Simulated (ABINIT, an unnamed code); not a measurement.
# SrCl2 (Fm-3m): G0W0 with ABINIT, start to end, part 2 of 3

Aim: the G0W0 gap of SrCl2 (Fm-3m) on PBE, step by step.

ABINIT 10.8.3.22 (patched build); PBE and many-body steps on it, plane waves. Known limits of the many-body steps: not at the basis limit; no spin-orbit coupling; coarse k mesh.

So far. Step 2 (Ground state): The gap is indirect, with the least direct gap 0.17 eV higher.

### Step 3. Bands along the symmetry lines

Level of this step: DFT, PBE, plane waves, norm-conserving pseudopotentials (ABINIT).

The cheap functional maps the bands first; the places of the edges decide which points the dearer methods must see.

Input file run.abi:

```
acell 3*1.0 Angstrom
rprim 
  -0.000000000000 3.488350000000 3.488350000000
  3.488350000000 0.000000000000 3.488350000000
  3.488350000000 3.488350000000 -0.000000000000
ntypat 2
znucl 38 17
natom 3
typat 1 2 2
xred 
  0.000000000000 0.000000000000 0.000000000000
  0.250000000000 0.250000000000 0.250000000000
  0.750000000000 0.750000000000 0.750000000000
pp_dirpath "pseudos"
pseudos "Sr.upf, Cl.upf"
ecut 28
iscf -2
irdden 1
kptopt 0
nkpt 50
kpt 
  0.00000000 0.00000000 0.00000000
  0.06250000 0.00000000 0.06250000
  0.12500000 0.00000000 0.12500000
  0.18750000 0.00000000 0.18750000
  0.25000000 0.00000000 0.25000000
  0.31250000 0.00000000 0.31250000
  0.37500000 0.00000000 0.37500000
  0.43750000 0.00000000 0.43750000
  0.50000000 0.00000000 0.50000000
  0.51562500 0.03125000 0.51562500
  0.53125000 0.06250000 0.53125000
  0.54687500 0.09375000 0.54687500
  0.56250000 0.12500000 0.56250000
  0.57812500 0.15625000 0.57812500
  0.59375000 0.18750000 0.59375000
  0.60937500 0.21875000 0.60937500
  0.62500000 0.25000000 0.62500000
  0.37500000 0.37500000 0.75000000
  0.32812500 0.32812500 0.65625000
  0.28125000 0.28125000 0.56250000
  0.23437500 0.23437500 0.46875000
  0.18750000 0.18750000 0.37500000
  0.14062500 0.14062500 0.28125000
  0.09375000 0.09375000 0.18750000
  0.04687500 0.04687500 0.09375000
  0.00000000 0.00000000 0.00000000
  0.06250000 0.06250000 0.06250000
  0.12500000 0.12500000 0.12500000
  0.18750000 0.18750000 0.18750000
  0.25000000 0.25000000 0.25000000
  0.31250000 0.31250000 0.31250000
  0.37500000 0.37500000 0.37500000
  0.43750000 0.43750000 0.43750000
  0.50000000 0.50000000 0.50000000
  0.50000000 0.46875000 0.53125000
  0.50000000 0.43750000 0.56250000
  0.50000000 0.40625000 0.59375000
  0.50000000 0.37500000 0.62500000
  0.50000000 0.34375000 0.65625000
  0.50000000 0.31250000 0.68750000
  0.50000000 0.28125000 0.71875000
  0.50000000 0.25000000 0.75000000
  0.50000000 0.21875000 0.71875000
  0.50000000 0.18750000 0.68750000
  0.50000000 0.15625000 0.65625000
  0.50000000 0.12500000 0.62500000
  0.50000000 0.09375000 0.59375000
  0.50000000 0.06250000 0.56250000
  0.50000000 0.03125000 0.53125000
  0.50000000 0.00000000 0.50000000
istwfk *1
nband 19
nbdbuf 2
tolwfr 1e-08
nstep 40
prtwf 0
prtvol 0
indata_prefix "in"
outdata_prefix "out"
tmpdata_prefix "tmp"
```

On the command line:

```sh
> abinit run.abi > log
```

Numbers of over 12 decimals in the logs are rounded to 6 here.

Log:

```text
.Version 10.8.3.22 of ABINIT. v10.8.2 released Aug 2026.

 Symmetries : space group Fm -3 m (#225); Bravais cF (face-center cubic)
[... echo of the input left out ...]
== DATASET  1 ==================================================================
-   mpi_nproc: 1, omp_nthreads: -1 (-1 if OMP is not activated)

--- !DatasetInfo
iteration_state: {dtset: 1, }
dimensions: {natom: 3, nkpt: 50, mband: 19, nsppol: 1, nspinor: 1, nspden: 1, mpw: 4088, }
cutoff_energies: {ecut:  28.0, pawecutdg:  -1.0, }
electrons: {nelect:   2.40000000E+01, charge:   0.00000000E+00, occopt:   1.00000000E+00, tsmear:   1.00000000E-02, }

 Real(R)+Recip(G) space primitive vectors, cartesian coordinates (Bohr,Bohr^-1):
 R(1)=  0.0000000  6.5920261  6.5920261  G(1)= -0.0758492  0.0758492  0.0758492
 R(2)=  6.5920261  0.0000000  6.5920261  G(2)=  0.0758492 -0.0758492  0.0758492
 R(3)=  6.5920261  6.5920261  0.0000000  G(3)=  0.0758492  0.0758492 -0.0758492
 Unit cell volume ucvol=  5.7291047E+02 bohr^3
 Angles (23,13,12)=  6.00000000E+01  6.00000000E+01  6.00000000E+01 degrees

 getcut: wavevector=  0.0000  0.0000  0.0000  ngfft=  48  48  48
         ecut(hartree)=     28.000   => boxcut(ratio)=   2.16154

--- Pseudopotential description ------------------------------------------------
- Sr Generated using ONCVPSP code by D. R. Hamann
- 38.00000  10.00000  171031                  znucl, zion, pspdat
12 -101130 2 -1 1834                          pspcod,pspxc,lmax,lloc,mmax
     nproj     2     2     2
  pspatm : epsatm=   12.84204793
         --- l  ekb(1:nproj) -->
             0    9.951127    1.027824
             1    7.382610    1.665143
             2    4.168853    0.950057
 pspatm: atomic psp has been read  and splines computed

- Cl Generated using ONCVPSP code by D. R. Hamann
- 17.00000   7.00000  171031                  znucl, zion, pspdat
12 -101130 2 -1 1028                          pspcod,pspxc,lmax,lloc,mmax
     nproj     2     2     2
  pspatm : epsatm=    9.12776517
         --- l  ekb(1:nproj) -->
[...]
pspatm: atomic psp has been read  and splines computed

--------------------------------------------------------------------------------

================================================================================
 prteigrs : about to open file out_EIG
 Non-SCF case, kpt    1 (  0.00000  0.00000  0.00000), residuals and eigenvalues=
  3.02E-09  1.38E-09  2.24E-09  4.09E-09  2.96E-09  7.20E-09  3.93E-09  4.65E-09
  7.03E-09  3.68E-09  5.10E-09  4.60E-09  7.50E-09  7.63E-09  8.44E-09  3.04E-09
[...]
-1.1454E+00 -4.8351E-01 -4.8351E-01 -4.8351E-01 -4.2746E-01 -3.9632E-01
 -1.6493E-02 -1.6493E-02 -1.6493E-02  4.9003E-02  4.9003E-02  4.9003E-02
  2.5763E-01  2.8575E-01  2.8575E-01  3.9110E-01  3.9110E-01  3.9110E-01
  4.0439E-01
 Non-SCF case, kpt    2 (  0.06250  0.00000  0.06250), residuals and eigenvalues=
  3.52E-09  2.57E-09  1.39E-09  3.44E-09  3.98E-09  3.94E-09  3.99E-09  6.65E-09
[...]
4.0269E-01
 Non-SCF case, kpt    3 (  0.12500  0.00000  0.12500), residuals and eigenvalues=
[...]
3.9719E-01
[...]
Non-SCF case, kpt   49 (  0.50000  0.03125  0.53125), residuals and eigenvalues=
[...]
4.2664E-01
 Non-SCF case, kpt   50 (  0.50000  0.00000  0.50000), residuals and eigenvalues=
[...]
-3.9631E-02 -7.4484E-03 -7.4484E-03  4.6723E-02  4.6723E-02  6.1281E-02
  2.6384E-01  3.2051E-01  3.4190E-01  3.5597E-01  3.5597E-01  3.7894E-01
  4.2819E-01

--- !ResultsGS
iteration_state: {dtset: 1, }
comment   : Summary of ground state results
lattice_vectors:
- [ -0.0000000,   6.5920261,   6.5920261, ]
- [  6.5920261,   0.0000000,   6.5920261, ]
- [  6.5920261,   6.5920261,  -0.0000000, ]
lattice_lengths: [   9.32253,    9.32253,    9.32253, ]
lattice_angles: [ 60.000,  60.000,  60.000, ] # degrees, (23, 13, 12)
lattice_volume:   5.7291047E+02
convergence: {deltae:  0.000E+00, res2:  0.000E+00, residm:  9.997E-09, diffor:  0.000E+00, }
etotal    :  -6.73065213E+01
entropy   :   0.00000000E+00
fermie    :   6.12810147E-02
cartesian_stress_tensor: null
pressure_GPa: null
xred      :
- [  0.0000E+00,   0.0000E+00,   0.0000E+00, Sr]
- [  2.5000E-01,   2.5000E-01,   2.5000E-01, Cl]
- [  7.5000E-01,   7.5000E-01,   7.5000E-01, Cl]
cartesian_forces: null
force_length_stats: {min: null, max: null, mean: null, }

 Integrated electronic density in atomic spheres:
 ------------------------------------------------
 Atom  Sphere_radius  Integrated_density
[...]
================================================================================

 ----iterations are completed or convergence reached----

 Mean square residual over all n,k,spin=   53.254E-10; max=  99.974E-10
 reduced coordinates (array xred) for    3 atoms
[...]
cartesian coordinates (angstrom) at end:
    1      0.000000     0.000000     0.000000
    2      1.744175     1.744175     1.744175
    3      5.232525     5.232525     5.232525
 length scales=  1.889726125908  1.889726125908  1.889726125908 bohr
              =  1.000000000000  1.000000000000  1.000000000000 angstroms
 prteigrs : about to open file out_EIG
 Eigenvalues (hartree) for nkpt=  50  k points:
 kpt#   1, nband= 19, wtk=  1.00000, kpt=  0.0000  0.0000  0.0000 (reduced coord)
[...]
kpt#   2, nband= 19, wtk=  1.00000, kpt=  0.0625  0.0000  0.0625 (reduced coord)
[...]
kpt#   3, nband= 19, wtk=  1.00000, kpt=  0.1250  0.0000  0.1250 (reduced coord)
[...]
kpt#  49, nband= 19, wtk=  1.00000, kpt=  0.5000  0.0313  0.5313 (reduced coord)
[...]
0.35613    0.38222    0.42664
 kpt#  50, nband= 19, wtk=  1.00000, kpt=  0.5000  0.0000  0.5000 (reduced coord)
  -1.14529   -0.49651   -0.48474   -0.48474   -0.40740   -0.39933   -0.03963   -0.00745
  -0.00745    0.04672    0.04672    0.06128    0.26384    0.32051    0.34190    0.35597
   0.35597    0.37894    0.42819

== END DATASET(S) ==============================================================
================================================================================

 -outvars: echo values of variables after computation  --------
            nband          19
             nkpt          50
          spgroup         225
 [... the other variables as echoed above ...]

 Calculation completed.
```

Numbers from this step:

```yaml
gap: 5.343 eV
k_of_the_valence_top: 0.5, 0, 0.5
k_of_the_conduction_bottom: 0, 0, 0
least_direct_gap: 5.512 eV
```

The gap is 5.343 eV, as in the run before at this level.

Electronic bands along the path, in eV, zero at the top of the highest filled band:

```csv
point,band 9,band 10,band 11,band 12,band 13,band 14,band 15,band 16
Γ,-2.12,-0.33,-0.33,-0.33,5.34,6.11,6.11,8.97
X,-1.87,-0.40,-0.40,0.00,5.51,7.05,7.64,8.02
U,-1.71,-0.71,-0.53,-0.11,5.96,7.14,7.35,7.60
jump to K,-1.71,-0.71,-0.53,-0.11,5.96,7.14,7.35,7.60
Γ,-2.12,-0.33,-0.33,-0.33,5.34,6.11,6.11,8.97
L,-1.49,-1.31,-1.04,-1.04,6.73,6.73,7.53,7.85
W,-1.21,-1.21,-0.31,-0.10,6.24,7.02,7.23,7.23
X,-1.87,-0.40,-0.40,0.00,5.51,7.05,7.64,8.02
```

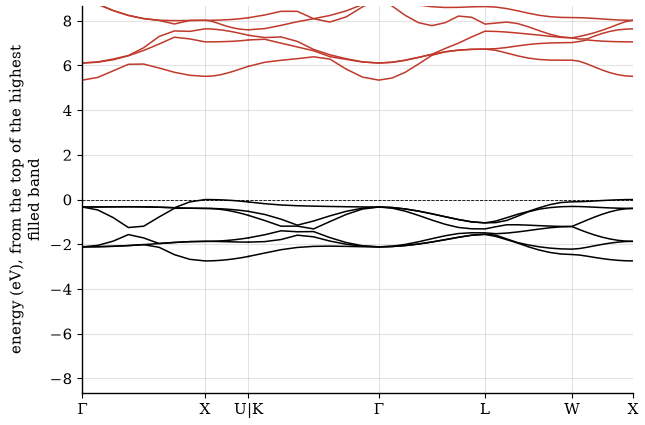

Electronic bands along the path; lines of filled and empty bands in two colours.

### Step 4. Empty states on the mesh, 2×2×2 mesh, 163 bands

The sums over transitions need many empty states on a uniform mesh; this step solves for them.

Input file run.abi:

```
acell 3*1.0 Angstrom
rprim 
  -0.000000000000 3.488350000000 3.488350000000
  3.488350000000 0.000000000000 3.488350000000
  3.488350000000 3.488350000000 -0.000000000000
ntypat 2
znucl 38 17
natom 3
typat 1 2 2
xred 
  0.000000000000 0.000000000000 0.000000000000
  0.250000000000 0.250000000000 0.250000000000
  0.750000000000 0.750000000000 0.750000000000
pp_dirpath "pseudos"
pseudos "Sr.upf, Cl.upf"
ecut 28
ngkpt 2 2 2
nshiftk 1
shiftk 0 0 0
kptopt 1
chksymbreak 0
iscf -2
irdden 1
istwfk *1
nband 163
nbdbuf 14
tolwfr 1e-09
nstep 60
prtvol 0
indata_prefix "in"
outdata_prefix "out"
tmpdata_prefix "tmp"
```

On the command line:

```sh
> abinit run.abi > log
```

Log:

```text
.Version 10.8.3.22 of ABINIT. v10.8.2 released Aug 2026.

 Symmetries : space group Fm -3 m (#225); Bravais cF (face-center cubic)
[... echo of the input left out ...]
== DATASET  1 ==================================================================
-   mpi_nproc: 1, omp_nthreads: -1 (-1 if OMP is not activated)

--- !DatasetInfo
iteration_state: {dtset: 1, }
dimensions: {natom: 3, nkpt: 3, mband: 163, nsppol: 1, nspinor: 1, nspden: 1, mpw: 4088, }
cutoff_energies: {ecut:  28.0, pawecutdg:  -1.0, }
electrons: {nelect:   2.40000000E+01, charge:   0.00000000E+00, occopt:   1.00000000E+00, tsmear:   1.00000000E-02, }

 Real(R)+Recip(G) space primitive vectors, cartesian coordinates (Bohr,Bohr^-1):
 R(1)=  0.0000000  6.5920261  6.5920261  G(1)= -0.0758492  0.0758492  0.0758492
 R(2)=  6.5920261  0.0000000  6.5920261  G(2)=  0.0758492 -0.0758492  0.0758492
 R(3)=  6.5920261  6.5920261  0.0000000  G(3)=  0.0758492  0.0758492 -0.0758492
 Unit cell volume ucvol=  5.7291047E+02 bohr^3
 Angles (23,13,12)=  6.00000000E+01  6.00000000E+01  6.00000000E+01 degrees

 getcut: wavevector=  0.0000  0.0000  0.0000  ngfft=  48  48  48
         ecut(hartree)=     28.000   => boxcut(ratio)=   2.16154

--- Pseudopotential description ------------------------------------------------
- Sr Generated using ONCVPSP code by D. R. Hamann
- 38.00000  10.00000  171031                  znucl, zion, pspdat
12 -101130 2 -1 1834                          pspcod,pspxc,lmax,lloc,mmax
     nproj     2     2     2
  pspatm : epsatm=   12.84204793
         --- l  ekb(1:nproj) -->
             0    9.951127    1.027824
             1    7.382610    1.665143
             2    4.168853    0.950057
 pspatm: atomic psp has been read  and splines computed

- Cl Generated using ONCVPSP code by D. R. Hamann
- 17.00000   7.00000  171031                  znucl, zion, pspdat
12 -101130 2 -1 1028                          pspcod,pspxc,lmax,lloc,mmax
     nproj     2     2     2
  pspatm : epsatm=    9.12776517
         --- l  ekb(1:nproj) -->
[...]
pspatm: atomic psp has been read  and splines computed

--------------------------------------------------------------------------------

================================================================================
 prteigrs : about to open file out_EIG
 Non-SCF case, kpt    1 (  0.00000  0.00000  0.00000), residuals and eigenvalues=
  3.50E-10  7.40E-11  8.62E-11  1.13E-10  4.25E-10  5.23E-10  3.61E-10  4.99E-10
  8.31E-10  4.87E-11  2.98E-10  6.95E-10  4.77E-11  4.14E-10  7.85E-10  2.13E-10
  4.49E-10  9.04E-10  7.10E-11  4.63E-10  9.25E-10  9.00E-11  8.80E-10  8.50E-10
[...]
-1.1454E+00 -4.8351E-01 -4.8351E-01 -4.8351E-01 -4.2746E-01 -3.9632E-01
 -1.6493E-02 -1.6493E-02 -1.6493E-02  4.9003E-02  4.9003E-02  4.9003E-02
  2.5763E-01  2.8575E-01  2.8575E-01  3.9110E-01  3.9110E-01  3.9110E-01
[...]
2.8125E+00  2.8125E+00  2.8429E+00  2.8429E+00  2.8429E+00  2.9177E+00
  2.9178E+00  2.9183E+00  2.9353E+00  2.9363E+00  2.9376E+00  2.9384E+00
  2.9453E+00
 prteigrs : prtvol=0 or 1, do not print more k-points.

--- !ResultsGS
iteration_state: {dtset: 1, }
comment   : Summary of ground state results
lattice_vectors:
- [ -0.0000000,   6.5920261,   6.5920261, ]
- [  6.5920261,   0.0000000,   6.5920261, ]
- [  6.5920261,   6.5920261,  -0.0000000, ]
lattice_lengths: [   9.32253,    9.32253,    9.32253, ]
lattice_angles: [ 60.000,  60.000,  60.000, ] # degrees, (23, 13, 12)
lattice_volume:   5.7291047E+02
convergence: {deltae:  0.000E+00, res2:  0.000E+00, residm:  9.926E-10, diffor:  0.000E+00, }
etotal    :  -6.73065213E+01
entropy   :   0.00000000E+00
fermie    :   6.12810147E-02
cartesian_stress_tensor: null
pressure_GPa: null
xred      :
- [  0.0000E+00,   0.0000E+00,   0.0000E+00, Sr]
- [  2.5000E-01,   2.5000E-01,   2.5000E-01, Cl]
- [  7.5000E-01,   7.5000E-01,   7.5000E-01, Cl]
cartesian_forces: null
force_length_stats: {min: null, max: null, mean: null, }

 Integrated electronic density in atomic spheres:
 ------------------------------------------------
 Atom  Sphere_radius  Integrated_density
[...]
================================================================================

 ----iterations are completed or convergence reached----

 Mean square residual over all n,k,spin=   42.663E-11; max=  99.257E-11
 reduced coordinates (array xred) for    3 atoms
[...]
0.750000000000      0.750000000000      0.750000000000

 cartesian coordinates (angstrom) at end:
    1      0.000000     0.000000     0.000000
    2      1.744175     1.744175     1.744175
    3      5.232525     5.232525     5.232525
 length scales=  1.889726125908  1.889726125908  1.889726125908 bohr
              =  1.000000000000  1.000000000000  1.000000000000 angstroms
 prteigrs : about to open file out_EIG
 Eigenvalues (hartree) for nkpt=   3  k points:
 kpt#   1, nband=163, wtk=  0.12500, kpt=  0.0000  0.0000  0.0000 (reduced coord)
[...]
2.64195    2.68519    2.68519    2.68519    2.77694    2.80786    2.81252    2.81252
   2.84292    2.84292    2.84292    2.91767    2.91780    2.91829    2.93530    2.93631
   2.93764    2.93837    2.94532
 prteigrs : prtvol=0 or 1, do not print more k-points.

== END DATASET(S) ==============================================================
================================================================================

 -outvars: echo values of variables after computation  --------
            nband         163
             nkpt           3
          spgroup         225
 [... the other variables as echoed above ...]

 Calculation completed.
```

Numbers from this step:

- gap: 5.343 eV
- k of the valence top: 0.5, 0.5, 0
- k of the conduction bottom: 0, 0, 0
- least direct gap: 5.512 eV
- k points computed: 3
- lowest point of the top converged band, above the valence top: 73.8969 eV

On this mesh the gap is 5.343 eV.

### Step 5. Screening, 2×2×2 mesh, 149 bands, screening to 176.9 eV

The RPA dielectric matrix is built and inverted for each q.

This step: RPA screening on PBE, plane waves, norm-conserving pseudopotentials.

Changes to run.abi since step 4:

```diff
@@ -21,10 +21,11 @@
 chksymbreak 0
-iscf -2
-irdden 1
 istwfk *1
-nband 163
-nbdbuf 14
-tolwfr 1e-09
-nstep 60
-prtvol 0
+occopt 1
+irdwfk 1
+optdriver 3
+nband 149
+ecuteps 6.5
+inclvkb 2
+awtr 1
+symchi 1
 indata_prefix "in"
```

On the command line:

```sh
> abinit run.abi > log
```

Log:

```text
.Version 10.8.3.22 of ABINIT. v10.8.2 released Aug 2026.

 Symmetries : space group Fm -3 m (#225); Bravais cF (face-center cubic)
[... echo of the input left out ...]
== DATASET  1 ==================================================================
-   mpi_nproc: 1, omp_nthreads: -1 (-1 if OMP is not activated)

--- !DatasetInfo
iteration_state: {dtset: 1, }
dimensions: {natom: 3, nkpt: 3, mband: 149, nsppol: 1, nspinor: 1, nspden: 1, mpw: 4088, }
cutoff_energies: {ecut:  28.0, pawecutdg:  -1.0, }
electrons: {nelect:   2.40000000E+01, charge:   0.00000000E+00, occopt:   1.00000000E+00, tsmear:   1.00000000E-02, }

 SCREENING: Calculation of the susceptibility and dielectric matrices

 Based on a program developped by R.W. Godby, V. Olevano, G. Onida, and L. Reining.
 Incorporated in ABINIT by V. Olevano, G.-M. Rignanese, and M. Torrent.
.Using double precision arithmetic ; gwpc =  8

[... cell and pseudopotentials left out ...]
--------------------------------------------------------------------------------

 ==== K-mesh for the wavefunctions ====
 Number of points in the irreducible wedge :     3
[... list of points left out ...]
 Together with 48 symmetry operations and time-reversal symmetry
 yields     8 points in the full Brillouin Zone.

 ==== Q-mesh for the screening function ====
 Number of points in the irreducible wedge :     3
[... list of points left out ...]
 Together with 48 symmetry operations and time-reversal symmetry
 yields     8 points in the full Brillouin Zone.

 setmesh: FFT mesh size selected  =    36x   36x   36
          total number of points  =        46656

 vcoul_init : cutoff-mode = AUXILIARY_FUNCTION
 q-points for optical limit:   1
     1)      0.000010    0.000020    0.000030

- screening: taking advantage of time-reversal symmetry
- Maximum band index for partially occupied states nbvw = 12
- Remaining bands to be divided among processors   nbcw = 137
- Number of bands treated by each node ~137

 Number of electrons calculated from density =   24.0000; Expected =   24.0000
 average of density, n =  0.041891
 r_s =    1.7862
 omega_plasma =   19.7432 [eV]

 calculating chi0 at frequencies [eV] :
  1    0.000000E+00    0.000000E+00
  2    0.000000E+00    1.974321E+01

--------------------------------------------------------------------------------
  q-point number  1        q = ( 0.000000, 0.000000, 0.000000) [r.l.u.]
--------------------------------------------------------------------------------
[... chi0 elements left out ...]
 For q-point:  0.000010 0.000020 0.000030
  dielectric constant =   2.8656
  dielectric constant without local fields =   3.3738

  Average fulfillment of the sum rule on Im[epsilon] for q-point    1 :     77.27  [%]
[... wings left out ...]
  q-point number  2        q = ( 0.500000, 0.000000, 0.000000) [r.l.u.]
--------------------------------------------------------------------------------
[... chi0 elements left out ...]
  Average fulfillment of the sum rule on Im[epsilon] for q-point    2 :     81.21  [%]

 [... 1 further q-points ...]
```

This step gave:

```
ε∞ with local fields, on this mesh, along the program's q direction : 2.866
the same without local fields                                       : 3.374
plasma frequency                                                    : 19.74 eV
plane waves in the screening matrix                                 : 459
```

Local fields lower ε∞ by 15 %. On a Γ-centred mesh this coarse the value itself is usually too large, while a short band sum pulls it down.

(Continued in part 3 of 3.)

[Paths, hosts, dates, memory and timing lines, banners, echoed tables and standing remarks are left out of the program output.]

[Logs are printed without paths, hosts, clocks, repeated set-up lines and the standing remarks that a program may print on its own settings, such as how far it seeks lower states.]

[Runs of the session that timed out or met a known fault of the program may be left out.]

[Hosts, paths, dates, database ids (printed as entryN), source tags and the programs' standing remarks are cut or masked in the printed files.]

[G0W0 gaps are taken among the corrected bands and points alone; a level outside them can change the order at an edge.]

[Where the unnamed code stands beside ABINIT at settings called matched, ABINIT's density can come from a denser mesh and the files from another edition; pairs whose starting gaps differed by over 0.03 eV were left out, so agreement reads better than it is.]
